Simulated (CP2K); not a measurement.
Sc

The calculation's input:

```
&GLOBAL
  PROJECT sc_scf
  RUN_TYPE ENERGY_FORCE
  PRINT_LEVEL LOW
&END GLOBAL
&FORCE_EVAL
  METHOD QS
  STRESS_TENSOR ANALYTICAL
  &DFT
    BASIS_SET_FILE_NAME BASIS_MOLOPT_UZH
    POTENTIAL_FILE_NAME POTENTIAL_UZH
    &MGRID
      CUTOFF 675
      REL_CUTOFF 60
      NGRIDS 5
    &END MGRID
    &QS
      METHOD GPW
      EPS_DEFAULT 1.0E-10
    &END QS
    &KPOINTS
      SCHEME MONKHORST-PACK 10 10 10
      GAMMA_CENTERED T
      SYMMETRY T
      SYMMETRY_BACKEND SPGLIB
    &END KPOINTS
    &SCF
      SCF_GUESS ATOMIC
      EPS_SCF 1.0E-6
      MAX_SCF 100
      ADDED_MOS 11
      CHOLESKY OFF
      EPS_EIGVAL 1.0E-7
      &DIAGONALIZATION ON
        ALGORITHM STANDARD
      &END DIAGONALIZATION
      &MIXING ON
        METHOD BROYDEN_MIXING
        ALPHA 0.4
        BETA 1.5
        NBUFFER 8
      &END MIXING
      &SMEAR ON
        METHOD METHFESSEL_PAXTON
        SIGMA [eV] 0.1
      &END SMEAR
    &END SCF
    &XC
      &XC_FUNCTIONAL
        &MGGA_X_R2SCAN
        &END MGGA_X_R2SCAN
        &MGGA_C_R2SCAN
        &END MGGA_C_R2SCAN
      &END XC_FUNCTIONAL
      &VDW_POTENTIAL
        POTENTIAL_TYPE PAIR_POTENTIAL
        &PAIR_POTENTIAL
          TYPE DFTD3(BJ)
          REFERENCE_FUNCTIONAL r2SCAN
          PARAMETER_FILE_NAME dftd3.dat
          R_CUTOFF 20
          D3_REFERENCE_CODE T
        &END PAIR_POTENTIAL
      &END VDW_POTENTIAL
    &END XC
    &PRINT
      &KPOINTS ON
      &END KPOINTS
      &MULLIKEN ON
      &END MULLIKEN
      &MO ON
        ENERGIES T
        OCCUPATION_NUMBERS T
        &EACH
          QS_SCF 0
        &END EACH
        ADD_LAST NUMERIC
      &END MO
      &E_DENSITY_CUBE ON
        STRIDE 2
      &END E_DENSITY_CUBE
      &V_HARTREE_CUBE ON
        STRIDE 2
      &END V_HARTREE_CUBE
      &ELF_CUBE ON
        STRIDE 2
      &END ELF_CUBE
    &END PRINT
  &END DFT
  &SUBSYS
    &CELL
      A 3.2930003471 0.0000000000 0.0000000000
      B -1.4068934517 2.9773313725 0.0000000000
      C -0.9430534477 -1.4886656862 2.7817936580
      PERIODIC XYZ
    &END CELL
    &COORD
      SCALED
      Sc  0.0000000000 0.0000000000 0.0000000000
    &END COORD
    &KIND Sc
      BASIS_SET TZVP-MOLOPT-SCAN-GTH-q11
      POTENTIAL GTH-SCAN-q11
    &END KIND
    &PRINT
      &ATOMIC_COORDINATES ON
      &END ATOMIC_COORDINATES
      &CELL ON
      &END CELL
    &END PRINT
  &END SUBSYS
  &PRINT
    &FORCES ON
    &END FORCES
    &STRESS_TENSOR ON
    &END STRESS_TENSOR
  &END PRINT
&END FORCE_EVAL
```

Command:

```sh
OMP_NUM_THREADS=1 cp2k.psmp -i sc_scf.inp -o sc_scf.out
```

Below, planes, directions and counts refer to the conventional cell (a = 3.93 Å, b = 3.93 Å, c = 3.52 Å, α = 90.00°, β = 90.00°, γ = 90.00°).

Space group I4/mmm; a structure from a database of computed crystals, not necessarily the ambient phase; computed pressure about −6 GPa in this cell.

These are results of Kohn-Sham DFT of a periodic cell, r2SCAN with D3(BJ), GTH-SCAN with UZH-TZVP basis in CP2K, not measurements.

The density is the valence pseudo-density of a pseudopotential calculation; it isn't the true density close to the nuclei.

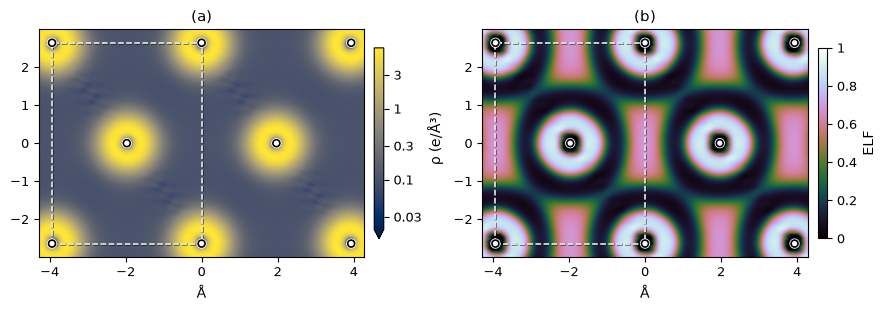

Figure 1. (a) valence charge density (pseudo); (b) ELF on the (101̄) plane of the conventional cell. Circles mark the nuclei in the plane (Sc).

> What does the map show?

- The section cuts through Sc sites.
- Sc–Sc (3.29 Å): ρ is about 0.1 e/Å³ halfway; the ELF is about 0.20 at the midpoint: no localised pair shows between them.
- Between the atoms the lowest density in this plane is 0.07 e/Å³.
- The features right at Sc lie inside the core regions, where the map follows smoothed inner orbitals and isn't to be read closely.

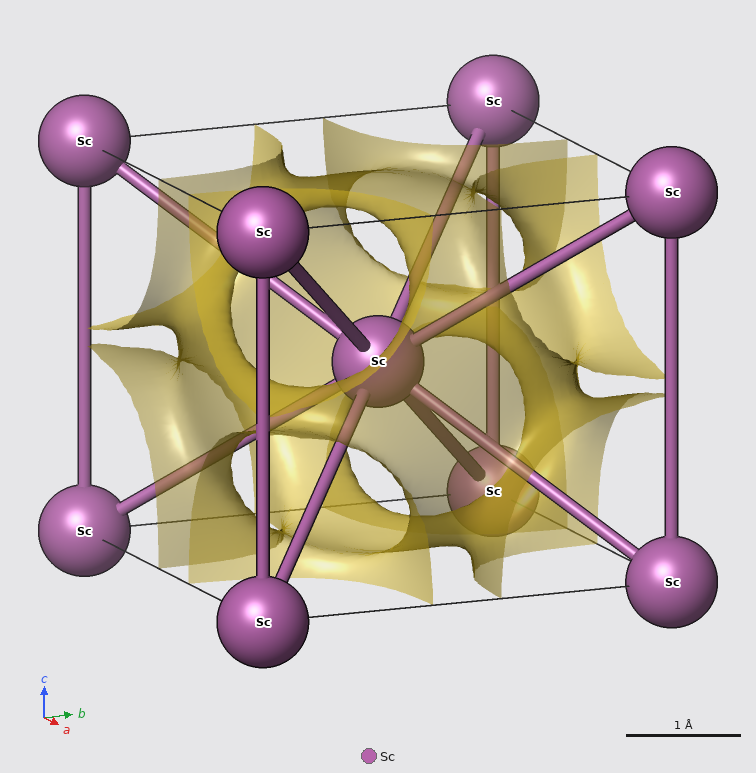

Figure 2. Isosurface of the ELF at 0.55 (yellow), seen slightly off an axis. Only the valence region is drawn (cores and ρ < 0.01 e/Å³ removed). Sticks mark near contacts.

> Identify the bonds, lone pairs and shells in this picture.

At this value the surface marks out one network that runs through the whole crystal, counted in one cell of 2 atoms. Regions shared between cells count once. There are no localised bonds or lone pairs at this value. Along the contacts the grid gives the following. Sc–Sc (3.52 Å): the ELF reaches about 0.60 near the midpoint.

Cost: the r2SCAN+D3(BJ) single point behind this took 2.6 min of wall time on one thread of Arm Neoverse V1. The host was shared, so the time is rough.
